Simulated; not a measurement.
# The complex Ba_Ca-F_O in CaO (Fm-3m) at charge −1

How does the lattice of CaO (Fm-3m) respond to Ba_Ca-F_O at charge −1, and which states lie at the filling edge? The model is a cell of 54 host atoms with 1 Ca and 1 O taken out and 1 Ba and 1 F put in.

Main program and level: unnamed code; plane-wave PAW DFT, r2SCAN; relaxation and single points of a defect supercell at fixed charge in a uniform background.

## (1) Starting point

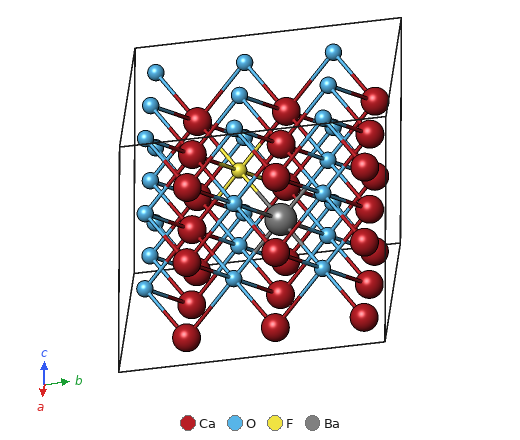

The starting structure, seen slightly off an axis (calcium red, oxygen blue, fluorine yellow, barium grey).

The cell holds 54 atoms: 26 Ca, 26 O, 1 F and 1 Ba. Cell: a = 10.173 Å, b = 10.173 Å, c = 10.173 Å, α = 60.0°, β = 60.0°, γ = 60.0°. It derives from CaO (space group Fm-3m). Nearest the centre at fractional (0.583, 0.583, 0.417): Ba51 at 1.20 Å, F28 at 1.20 Å, O44 at 2.68 Å, O32 at 2.68 Å, O34 at 2.68 Å, O46 at 2.68 Å, Ca35 at 2.68 Å, Ca47 at 2.68 Å. The cell carries charge −1.

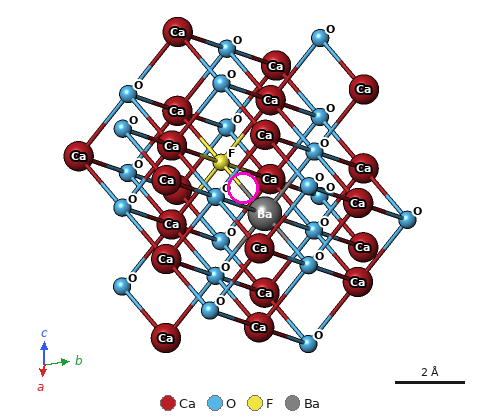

The atoms within 5 Å of the centre. A ring marks the centre wherever it is empty.

Structure file:

```xyz
54
Lattice="0.0000 7.1931 7.1931 7.1931 0.0000 7.1931 7.1931 7.1931 0.0000" Properties=species:S:1:pos:R:3 pbc="T T T"
Ca    0.0000    0.0000    0.0000
O     2.3977    2.3977    2.3977
Ca    2.3977    2.3977    0.0000
O     4.7954    4.7954    2.3977
Ca    4.7954    4.7954    0.0000
O     7.1931    7.1931    2.3977
Ca    2.3977    0.0000    2.3977
O     4.7954    2.3977    4.7954
Ca    4.7954    2.3977    2.3977
O     7.1931    4.7954    4.7954
Ca    7.1931    4.7954    2.3977
O     9.5908    7.1931    4.7954
Ca    4.7954    0.0000    4.7954
O     7.1931    2.3977    7.1931
Ca    7.1931    2.3977    4.7954
O     9.5908    4.7954    7.1931
Ca    9.5908    4.7954    4.7954
O    11.9885    7.1931    7.1931
Ca    0.0000    2.3977    2.3977
O     2.3977    4.7954    4.7954
Ca    2.3977    4.7954    2.3977
O     4.7954    7.1931    4.7954
Ca    4.7954    7.1931    2.3977
O     7.1931    9.5908    4.7954
Ca    2.3977    2.3977    4.7954
O     4.7954    4.7954    7.1931
Ca    4.7954    4.7954    4.7954
F     7.1931    7.1931    7.1931
Ca    7.1931    7.1931    4.7954
O     9.5908    9.5908    7.1931
Ca    4.7954    2.3977    7.1931
O     7.1931    4.7954    9.5908
Ca    7.1931    4.7954    7.1931
O     9.5908    7.1931    9.5908
Ca    9.5908    7.1931    7.1931
O    11.9885    9.5908    9.5908
Ca    0.0000    4.7954    4.7954
O     2.3977    7.1931    7.1931
Ca    2.3977    7.1931    4.7954
O     4.7954    9.5908    7.1931
Ca    4.7954    9.5908    4.7954
O     7.1931   11.9885    7.1931
Ca    2.3977    4.7954    7.1931
O     4.7954    7.1931    9.5908
Ca    4.7954    7.1931    7.1931
O     7.1931    9.5908    9.5908
Ca    7.1931    9.5908    7.1931
O     9.5908   11.9885    9.5908
Ca    4.7954    4.7954    9.5908
O     7.1931    7.1931   11.9885
Ba    7.1931    7.1931    9.5908
O     9.5908    9.5908   11.9885
Ca    9.5908    9.5908    9.5908
O    11.9885   11.9885   11.9885
```

Screening for the image-charge correction: ε∞ = 3.85, ε0 = 16.67, computed on the host (DFPT, PBEsol, on the r2SCAN cell), and a cell off the functional's own equilibrium shifts the ionic part.

The cell's shortest repeat is 10.2 Å.

The run is spin-polarised, with the moment locked to 2 μB.

## (2) Relaxing the atoms, r2SCAN

Random displacements of about 0.05 Å break the site symmetry at the start, so that the relaxation can reach a distorted minimum if there is one. Forces are taken at one point at (¼, ¼, ¼). The cell holds 1 electron more than the neutral one, with a uniform background that keeps it neutral on the whole. The moment is locked at 2 μB to get this spin state; other moments, where tried, are runs of their own.

Contents of qm1_M2.relax/input.yaml:

```yaml
crystal:
  lattice:
    - [0.0, 2.39769239, 2.39769239]
    - [2.39769239, 0.0, 2.39769239]
    - [2.39769239, 2.39769239, 0.0]
  atoms:
    - { symbol: Ca, position: [0.0, 0.0, 0.0] }
    - { symbol: O, position: [0.5, 0.5, 0.5] }
  supercell: [3, 3, 3]
  defects:
    - { substitution: { at: 50, symbol: Ba } }
    - { substitution: { at: 27, symbol: F } }
total_charge: -1
basis:
  ecutwfc: 500
  xc_grid: 2
hamiltonian:
  xc: r2scan
  pseudopotentials: { kind: paw, paw: { folder: soft_1 } }
kpoints:
  mp_grid: { grid: [1, 1, 1], shift: [0.25, 0.25, 0.25] }
magnetization:
  spin_polarized: true
  initial_magnetization: 2
  spin_locking: { lock_magnetization: hard }
scf:
  occupations: { method: fixed }
  max_iter: 80
output:
  forces: true
  charged_corrections:
    epsilon: 3.85
    static_epsilon: 16.67
    defect_position: [0.583333, 0.583333, 0.416667]
relax:
  f_tol: 0.02
  max_steps: 80
  random_displacement: { amplitude: 0.05, seed: 2163 }
checkpoint:
  write: "../qm1_M2.relax.run"
  compress: false
  write_wavefunctions: true
  write_every: 100000
```

Command:

```sh
> dft run input.yaml --threads 4 --pin off --max-ram 15073MiB --backend cpu --events-out ev --progress --plain --runs-dir out
```

Numbers of over 12 decimals in the logs are rounded to 6 here.

What it wrote:

```text
[... repeated set-up lines and file paths are left out, and long positions are rounded to six places ...]
Warning: This run holds its total moment fixed (magnetization.spin_locking.lock_magnetization: hard) and mixes its density by anderson or broyden (scf.mixing.algorithm, typed or taken by auto). [...]
Engine: dft, aarch64-unknown-linux-gnu
Pseudopotentials: kind: paw
Pseudopotential: Ca, paw, valence charge 10, recommended cutoff 500 eV (meta_gga), soft_1/Ca.paw
Pseudopotential: O, paw, valence charge 6, recommended cutoff 500 eV (meta_gga), soft_1/O.paw
Pseudopotential: F, paw, valence charge 7, recommended cutoff 500 eV (meta_gga), soft_1/F.paw
Pseudopotential: Ba, paw, valence charge 10, recommended cutoff 500 eV (meta_gga), soft_1/Ba.paw
Functional definition: r2SCAN
  parameter k0 = 0.174
  parameter k1 = 0.065
  parameter a1 = 4.9479
  exchange = r2scan_x(k0 = k0, k1 = k1, a1 = a1)
  correlation = r2scan_c
Crystal: 54 atoms, lattice volume = 744.345 Å³
Basis set: ecut = 500 eV, 18883 PW (Γ), exchange–correlation on 150×150×150 points (8 copies of the dense FFT grid, shifted against one another)
Bands: 272, of which v1, the nominal top of the filled ones, is band 217 counted from 1 (216 counted from 0)
Symmetry: 1 space group operations
k-points: 1
Non-local potential: Ca, projectors of the file, l = 0: 3, l = 1: 2, l = 2: 2
Non-local potential: O, projectors of the file, l = 0: 2, l = 1: 2, l = 2: 1
Non-local potential: F, projectors of the file, l = 0: 2, l = 1: 2, l = 2: 1
Non-local potential: Ba, projectors of the file, l = 0: 3, l = 1: 2, l = 2: 2, l = 3: 2
PAW form: soft (Blöchl's): semilocal exchange-correlation on the pseudo side does not see the compensation charge
PAW frozen core: Ca, regenerated for the run's functional (the file was generated under x = pbe(κ = 0.804, μ = 0.219515), c = pbe(β = 0.066725))
PAW frozen core: O, regenerated for the run's functional (the file was generated under x = pbe(κ = 0.804, μ = 0.219515), c = pbe(β = 0.066725))
PAW frozen core: F, regenerated for the run's functional (the file was generated under x = pbe(κ = 0.804, μ = 0.219515), c = pbe(β = 0.066725))
PAW frozen core: Ba, regenerated for the run's functional (the file was generated under x = pbe(κ = 0.804, μ = 0.219515), c = pbe(β = 0.066725))
PAW one-centre angular grid: Ca, 302 points (default); XC on 160 Gauss nodes
PAW one-centre angular grid: O, 302 points (default); XC on 160 Gauss nodes
PAW one-centre angular grid: F, 302 points (default); XC on 160 Gauss nodes
PAW one-centre angular grid: Ba, 302 points (default); XC on 160 Gauss nodes
Initial density: superposition of atomic densities (chi_scale 0.1, normalization cell, long waves kept (reshape's long-wave potential 0.14 eV rms))
Starting moments: Σ|m| = 2 μB on 54 of 54 sites
Initial wavefunctions: pseudopotential atomic-orbital guess
Functional: x = r2scan, c = r2scan; τ floored in thin density (d = 2e-4 eV/Å³)
SCF iter   1: F=—  HF=-69022.195538 eV  |F-HF|=—  |Δ(HF+E_count)|=         —  Δρ=6.18e-2 (↑6.18e-2 ↓6.05e-2)  dr2=1.16e2  dr2_τ=6.54e-1  dr2_m=3.21e-2  M=2.000 μB ∫|m|=2.003 μB  β_m=1.20  ethr=3.10e-3  ⟨swp⟩=11.0  Hψ=4096  notcnv=0  defer=103
preconditioner: auto → Resta (q_TF=auto, 2.494 Å⁻¹)  ε∞=3.1  [insulator: Δε(μ)=0.040 eV  Ē_g=18.101 eV  n_scr=180 (ndim 8)  ℏωp=26.5 eV  f_vac=0.000  ε∞_Penn≈3.1]
spin=Collinear: Resta preconditioning applied to the charge; magnetization (m = ρ↑ − ρ↓) channel mixes plain (no charge-response kernel on spin).
SCF iter   2: F=—  HF=-69006.307594 eV  |F-HF|=—  |Δ(HF+E_count)|=    1.59e1  Δρ=1.92e-2 (↑1.92e-2 ↓1.92e-2)  dr2=1.32e1  dr2_τ=3.58e-1  dr2_m=2.37e-3  M=2.000 μB ∫|m|=2.053 μB  β_m=1.20  ethr=3.10e-3  ⟨swp⟩=3.0  Hψ=1150  notcnv=0  defer=105  κ⁻¹=1.0e0(r=1)
SCF iter   3: F=—  HF=-69005.555876 eV  |F-HF|=—  |Δ(HF+E_count)|=   7.52e-1  Δρ=1.28e-2 (↑1.28e-2 ↓1.28e-2)  dr2=6.00e0  dr2_τ=5.70e-2  dr2_m=4.81e-4  M=2.000 μB ∫|m|=2.121 μB  β_m=1.20  ethr=3.04e-3  ⟨swp⟩=2.5  Hψ=757  notcnv=0  defer=104  κ⁻¹=2.2e-2(r=2)
SCF iter   4: F=—  HF=-69006.386122 eV  |F-HF|=—  |Δ(HF+E_count)|=   8.30e-1  Δρ=6.01e-3 (↑6.01e-3 ↓5.98e-3)  dr2=1.14e0  dr2_τ=1.41e-2  dr2_m=5.59e-4  M=2.000 μB ∫|m|=2.202 μB  β_m=1.20  ethr=1.38e-3  ⟨swp⟩=4.0  Hψ=990  notcnv=0  defer=104  κ⁻¹=5.0e-3(r=3)
SCF iter   5: F=—  HF=-69006.626400 eV  |F-HF|=—  |Δ(HF+E_count)|=   2.40e-1  Δρ=2.96e-3 (↑2.94e-3 ↓2.96e-3)  dr2=2.09e-1  dr2_τ=3.84e-3  dr2_m=2.92e-4  M=2.000 μB ∫|m|=2.226 μB  β_m=1.20  ethr=2.63e-4  ⟨swp⟩=3.5  Hψ=939  notcnv=0  defer=105  κ⁻¹=7.8e-4(r=4)
SCF iter   6: F=—  HF=-69006.661653 eV  |F-HF|=—  |Δ(HF+E_count)|=   3.53e-2  Δρ=1.45e-3 (↑1.45e-3 ↓1.41e-3)  dr2=4.03e-2  dr2_τ=8.68e-4  dr2_m=2.16e-4  M=2.000 μB ∫|m|=2.227 μB  β_m=1.20  ethr=4.81e-5  ⟨swp⟩=4.0  Hψ=627  notcnv=0  defer=106  κ⁻¹=2.3e-4(r=5)
SCF iter   7: F=—  HF=-69006.674842 eV  |F-HF|=—  |Δ(HF+E_count)|=   1.32e-2  Δρ=7.06e-4 (↑7.06e-4 ↓6.10e-4)  dr2=1.15e-2  dr2_τ=1.61e-4  dr2_m=8.36e-5  M=2.000 μB ∫|m|=2.231 μB  β_m=1.20  ethr=9.29e-6  ⟨swp⟩=4.5  Hψ=911  notcnv=0  defer=106  κ⁻¹=3.1e-5(r=6)
SCF iter   8: F=—  HF=-69006.678759 eV  |F-HF|=—  |Δ(HF+E_count)|=   3.92e-3  Δρ=4.18e-4 (↑4.18e-4 ↓3.73e-4)  dr2=5.47e-3  dr2_τ=3.83e-5  dr2_m=3.63e-5  M=2.000 μB ∫|m|=2.226 μB  β_m=1.20  ethr=2.65e-6  ⟨swp⟩=3.0  Hψ=864  notcnv=0  defer=106  κ⁻¹=9.1e-6(r=7)
SCF iter   9: F=—  HF=-69006.681101 eV  |F-HF|=—  |Δ(HF+E_count)|=   2.34e-3  Δρ=2.58e-4 (↑2.57e-4 ↓2.58e-4)  dr2=2.63e-3  dr2_τ=1.31e-5  dr2_m=9.40e-6  M=2.000 μB ∫|m|=2.224 μB  β_m=1.20  ethr=1.26e-6  ⟨swp⟩=2.0  Hψ=848  notcnv=0  defer=106  κ⁻¹=4.9e-6(r=8)
SCF iter  10: F=—  HF=-69006.681393 eV  |F-HF|=—  |Δ(HF+E_count)|=   2.92e-4  Δρ=8.82e-5 (↑7.48e-5 ↓8.82e-5)  dr2=2.20e-4  dr2_τ=3.02e-6  dr2_m=5.32e-6  M=2.000 μB ∫|m|=2.221 μB  β_m=1.20  ethr=6.07e-7  ⟨swp⟩=3.0  Hψ=886  notcnv=0  defer=106  κ⁻¹=1.2e-5(r=8)
SCF iter  11: F=—  HF=-69006.681430 eV  |F-HF|=—  |Δ(HF+E_count)|=   3.64e-5  Δρ=4.70e-5 (↑4.39e-5 ↓4.70e-5)  dr2=5.35e-5  dr2_τ=7.95e-7  dr2_m=9.33e-7  M=2.000 μB ∫|m|=2.221 μB  β_m=1.20  ethr=5.08e-8  ⟨swp⟩=2.5  Hψ=820  notcnv=0  defer=106  κ⁻¹=1.3e-5(r=8)
SCF iter  12: F=—  HF=-69006.681435 eV  |F-HF|=—  |Δ(HF+E_count)|=   5.34e-6  Δρ=2.10e-5 (↑2.10e-5 ↓2.09e-5)  dr2=9.39e-6  dr2_τ=1.46e-7  dr2_m=1.30e-7  M=2.000 μB ∫|m|=2.221 μB  β_m=1.20  ethr=2.30e-9  ⟨swp⟩=3.5  Hψ=1453  notcnv=0  κ⁻¹=1.1e-5(r=8)
[...]
SCF iter   3: F=—  HF=-69008.571503 eV  |F-HF|=—  |Δ(HF+E_count)|=   4.04e-7  Δρ=3.13e-5 (↑3.08e-5 ↓3.13e-5)  dr2=3.82e-5  dr2_τ=3.75e-7  dr2_m=4.51e-8  M=2.000 μB ∫|m|=2.189 μB  β_m=1.20  ethr=2.96e-8  ⟨swp⟩=2.0  Hψ=723  notcnv=0  defer=96  κ⁻¹=8.0e-2(r=2)
SCF iter   4: F=—  HF=-69008.572935 eV  |F-HF|=—  |Δ(HF+E_count)|=   1.43e-3  Δρ=1.51e-5 (↑1.27e-5 ↓1.51e-5)  dr2=6.74e-6  dr2_τ=7.64e-8  dr2_m=3.96e-8  M=2.000 μB ∫|m|=2.189 μB  β_m=1.20  ethr=8.81e-9  ⟨swp⟩=2.0  Hψ=830  notcnv=0  defer=96  κ⁻¹=5.5e-3(r=3)
SCF iter   5: F=—  HF=-69008.572935 eV  |F-HF|=—  |Δ(HF+E_count)|=   1.98e-7  Δρ=5.73e-6 (↑5.47e-6 ↓5.73e-6)  dr2=8.85e-7  dr2_τ=1.54e-8  dr2_m=1.25e-8  M=2.000 μB ∫|m|=2.189 μB  β_m=1.20  ethr=1.55e-9  ⟨swp⟩=2.0  Hψ=830  notcnv=0  defer=96  κ⁻¹=1.3e-3(r=4)
SCF iter   6: F=—  HF=-69008.572935 eV  |F-HF|=—  |Δ(HF+E_count)|=   1.06e-7  Δρ=2.89e-6 (↑2.85e-6 ↓2.89e-6)  dr2=2.83e-7  dr2_τ=3.24e-9  dr2_m=9.63e-10  M=2.000 μB ∫|m|=2.189 μB  β_m=1.20  ethr=2.04e-10  ⟨swp⟩=2.0  Hψ=830  notcnv=0  defer=96  κ⁻¹=1.8e-4(r=5)
SCF iter   7: F=—  HF=-69008.572935 eV  |F-HF|=—  |Δ(HF+E_count)|=   1.36e-8  Δρ=1.48e-6 (↑1.48e-6 ↓1.47e-6)  dr2=5.85e-8  dr2_τ=8.63e-10  dr2_m=1.23e-9  M=2.000 μB ∫|m|=2.189 μB  β_m=1.20  ethr=2.30e-11  ⟨swp⟩=3.5  Hψ=1421  notcnv=0  κ⁻¹=1.0e-4(r=6)
SCF iter   8: F=—  HF=-69008.572935 eV  |F-HF|=—  |Δ(HF+E_count)|=   1.64e-8  Δρ=7.22e-7 (↑7.22e-7 ↓6.29e-7)  dr2=1.20e-8  dr2_τ=1.86e-10  dr2_m=4.46e-10  M=2.000 μB ∫|m|=2.189 μB  β_m=1.20  ethr=1.35e-11  ⟨swp⟩=3.0  Hψ=1262  notcnv=0  κ⁻¹=8.8e-6(r=7)
SCF iter   9: F=-69008.572935 eV  HF=-69008.572935 eV  |F-HF|=4.66e-10  |Δ(HF+E_count)|=   4.05e-9  Δρ=5.01e-7 (↑5.01e-7 ↓4.25e-7)  dr2=4.75e-9  dr2_τ=9.73e-11  dr2_m=1.25e-10  M=2.000 μB ∫|m|=2.189 μB  ethr=2.77e-12  ⟨swp⟩=3.0  Hψ=1075  notcnv=0
SCF 6 converged in 9 iterations: F = -69008.572935 eV  dr2 = 4.75e-9
relax step   6: F+E_penalty+E_count = -69008.57293504 eV  Δ(F+E_penalty+E_count) = -1.960e-4 eV  max|allowed force component| = 1.139e-2 eV/Å  Δτ_max = 0.0030 Å  (9 SCF iters, accepted)
NSCF: frozen V_eff on 1 k-points
the band table was solved once a step of the walk had ended and its energy, with any forces and stress, was formed, with the checks that follow a solve (2536 applications of the Hamiltonian). They found nothing against the state; [...]
iter 1 solved again at ethr=1.10e-12 eV; its pass at ethr=3.10e-3 eV (dr2=4.77e-9 eV) is discarded
SCF iter   1: F=—  HF=-69008.572935 eV  |F-HF|=—  |Δ(HF+E_count)|=         —  Δρ=5.02e-7 (↑5.02e-7 ↓4.26e-7)  dr2=4.75e-9  dr2_τ=9.76e-11  dr2_m=1.27e-10  M=2.000 μB ∫|m|=2.189 μB  β_m=1.20  ethr=1.10e-12  ⟨swp⟩=2.0  Hψ=1933  notcnv=0
SCF iter   2: F=-69008.572935 eV  HF=-69008.572935 eV  |F-HF|=4.37e-11  |Δ(HF+E_count)|=   1.48e-9  Δρ=3.95e-7 (↑3.95e-7 ↓3.32e-7)  dr2=4.07e-9  dr2_τ=4.89e-11  dr2_m=3.18e-11  M=2.000 μB ∫|m|=2.189 μB  ethr=1.09e-12  ⟨swp⟩=2.5  Hψ=987  notcnv=0
SCF 7 converged in 2 iterations: F = -69008.572935 eV  dr2 = 4.07e-9
NSCF: frozen V_eff on 1 k-points
the band table was solved once a step of the walk had ended and its energy, with any forces and stress, was formed, with the checks that follow a solve (1756 applications of the Hamiltonian). They found nothing against the state; [...]
SCF converged after 2 iterations
Stability not checked: this state was not tested for a lower state beside it, because the mixer in use, unlike msr1, does not test its closes by its own steps (another_mixer; see scf.mixing.algorithm and scf.lower_state_search)
Magnetization: 2.0000 μB (218.0000 up, 216.0000 down)
Absolute magnetization: 2.1971 μB (∫|ρ↑−ρ↓|, with the PAW one-centre terms)
Spin contamination: 0.0020 ħ² per cell (⟨S²⟩ above its minimum at these occupations)
Per-site moments (μB) at R_I (Å): [(0.020659, 0.931418), (-0.00116661, 0.982495), (0.015803, 0.982864), [... 51 left out ...]
Free energy (F): -69008.572935 eV
Harris-Foulkes:  -69008.572935 eV  (|F-HF|=4.37e-11)
Internal energy: -69008.572935 eV  (E = F + TS)
E sigma→0 (E₀):  -69008.572935 eV
Fermi energy:    12.076476 (↑ 12.076476, ↓ 7.668479) eV
--- Per-component energies (eV) ---
  E_band       = -2857.039605
  E_kinetic    = 11496.598730
  E_local      = -23808.146036  (includes V_loc(G=0)·N_el)
  E_nonlocal   = 3858.279339
  E_hartree    = 7955.262911
  E_xc         = -5480.144784
  E_vxc        = -7683.809718  (∫ρ·V_xc dr)
  E_paw        = -32367.209753  (= ΣΔE_a)
  E_vpaw       = -3101.114631  (= ΣTr[D̂ρ^β])
  E_aug_tail   = 0.007247  (compensation charges beyond the density's cutoff)
  E_vtau       = 470.619551  (kinetic-family band-sum trace: ∫τ·v_τ [+ j·A + Jᵃ·Aᵃ] dr)
  E_ewald      = -30656.691843
  E_core_change = -6.528746  (= ΣΔE_core)
  E_smearing   = -0.000000  (= −TS)
  E_closure    = -0.000000  (closes the sum)
  E_deformation_potential = -19.668102  (in the stress; not in F)
  Σ components = -69008.572935   (vs F -69008.572935, Δ=0.00e0)
--- Forces (eV/Å), atoms counted from 1 ---
  atom   1  Ca    -0.00193596     0.00103988    -0.00323128
  atom   2  O      0.00096937     0.00262840     0.00074868
  [... 25 atoms left out ...]
  atom  28  F      0.00076872    -0.00231226    -0.00646181
  [... 3 atoms left out ...]
  atom  32  O     -0.00111089     0.00371875    -0.00227625
  atom  33  Ca    -0.00068566    -0.00032783    -0.00064702
  atom  34  O     -0.00087836     0.00067072    -0.00025624
  atom  35  Ca     0.00399439     0.00109440    -0.00124809
  [... 8 atoms left out ...]
  atom  44  O     -0.00225738    -0.00021399     0.00323220
  atom  45  Ca     0.00117995    -0.00002603     0.00241054
  atom  46  O      0.00014228    -0.00311639     0.00438014
  atom  47  Ca    -0.00253791     0.00301522     0.00289980
  [... 3 atoms left out ...]
  atom  51  Ba     0.00253087     0.00376724     0.01155359
  [... 3 atoms left out ...]
  max |Σ_I F_I| component: 5.07e-2 eV/Å
--- Charged-cell corrections in eV (Makov–Payne, q = -1.000 e, ε = 16.670) ---
  F (periodic)     = -69008.572935  (uncorrected; the corrections below are reported, never added to it)
  E_corr1          = +0.137647  (monopole, q²α_M/2εL)
  F Makov-Payne    = -69008.435288  (F + E_corr1; no measured alignment; for a localised charge, not one spread in a band: unchecked)
  no potential alignment in this run, which stands beside a crystal: run the host's input off dft write-host-input, and read the two finished runs by dft place-levels (neither reads a slab, a wire or a sheet, whose cell leaves a vacuum)
--- Band table (eV) ---
  k-point 0 ↑: bands = ["-31.4523", "-31.4361", "-31.4200", "-31.3983", [... 264 left out ...] "16.0820", "16.0931", "16.1305", "16.1625"]
  k-point 0 ↓: bands = ["-31.3980", "-31.3803", "-31.3699", "-31.3488", [... 264 left out ...] "16.1498", "16.1654", "16.2039", "16.2435"]
--- Relaxed structure (6 steps of the walk, 6 accepted, 0 SCFs on fresh bases) ---
  F+E_penalty+E_count = -69008.57293504 eV   max|allowed force component| = 1.139e-2 eV/Å
  atoms:
    - { symbol: Ca, position: [0.001235, 0.000283, -0.000536] }
    - { symbol: O, position: [0.166758, 0.165719, 0.168270] }
    [... 25 atoms left out ...]
    - { symbol: F, position: [0.483626, 0.481285, 0.519638] }
    [... 3 atoms left out ...]
    - { symbol: O, position: [0.488579, 0.844886, 0.154231] }
    - { symbol: Ca, position: [0.327978, 0.672603, 0.327106] }
    - { symbol: O, position: [0.487861, 0.843761, 0.513904] }
    - { symbol: Ca, position: [0.325561, 0.673272, 0.673900] }
    [... 8 atoms left out ...]
    - { symbol: O, position: [0.845319, 0.487217, 0.154933] }
    - { symbol: Ca, position: [0.673550, 0.326600, 0.327001] }
    - { symbol: O, position: [0.844612, 0.486231, 0.514390] }
    - { symbol: Ca, position: [0.674087, 0.324316, 0.674500] }
    [... 3 atoms left out ...]
    - { symbol: Ba, position: [0.666664, 0.665544, 0.334444] }
    [... 3 atoms left out ...]
```

The job ended after 3.9 min (4 threads of Arm Neoverse V2, shared host; peak memory 3.3 GiB; 15 min of CPU time).

(Continued in part 2 of 2.)

[Logs are printed without paths, hosts, clocks, repeated set-up lines and the standing remarks that a program may print on its own settings, such as how far it seeks lower states.]

[Hosts, paths, dates, database ids (printed as entryN), source tags and the programs' standing remarks are cut or masked in the printed files.]

[A defect's name tells the site on which it was built; relaxed atoms can leave that site.]

[For some hosts the program warned that the k-mesh of the response run may be too coarse for force constants and the static dielectric constant; such warnings are not shown here.]
